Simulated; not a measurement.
# Electron bands of BaAlSiH by LDA and r²SCAN

BaAlSiH, trigonal, space group P3m1 (No. 156); a = 4.267 Å and c = 5.016 Å. The same cell and path were run with LDA and r²SCAN. Each set has its zero at its own valence-band top.

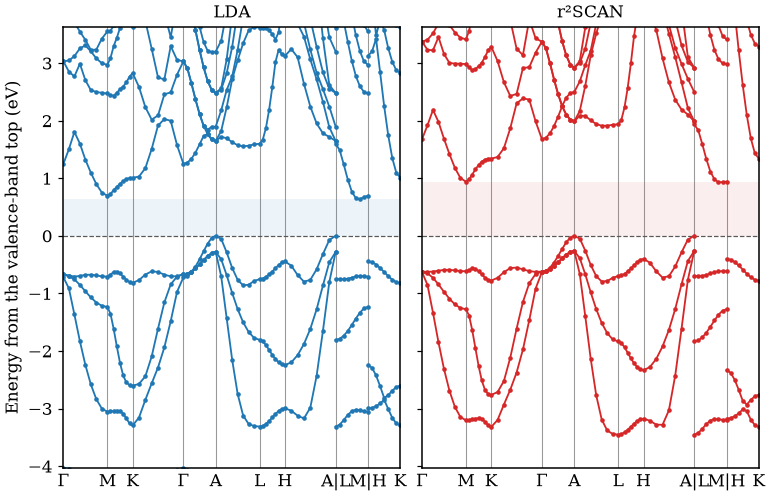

| functional | gap on the path (eV) | smallest vertical gap (eV) | valence top | conduction bottom |
| --- | --- | --- | --- | --- |
| LDA | 0.64 | 1.33 | A | between M and L (about 25 % of the way from M) |
| r²SCAN | 0.93 | 1.54 | A | between M and L (about 25 % of the way from M) |

r²SCAN gives the widest gap on this path, 0.93 eV, and LDA the narrowest, 0.64 eV: 0.29 eV apart. Both band edges stay at the same points. Spin–orbit coupling isn't included. Whether BaAlSiH takes this structure at room conditions isn't tested here.

Values given without a source come from calculations.

Wall times of the underlying runs (BaAlSiH, 4 atoms, k-mesh 9×9×8), all on 2 threads of Arm Neoverse V2, shared host:

| run | level | cutoff | dense mesh | wall time |
| --- | --- | --- | --- | --- |
| cell relaxation | LDA | 420 eV | – | 22 s |
| SCF, dense-mesh levels and bands, from a saved state | LDA | 420 eV | 18×18×12 | 26 s |
| SCF | r2SCAN | 500 eV | – | 12 s |
| SCF, dense-mesh levels and bands, from a saved state | r2SCAN | 500 eV | 18×18×10 | 45 s |
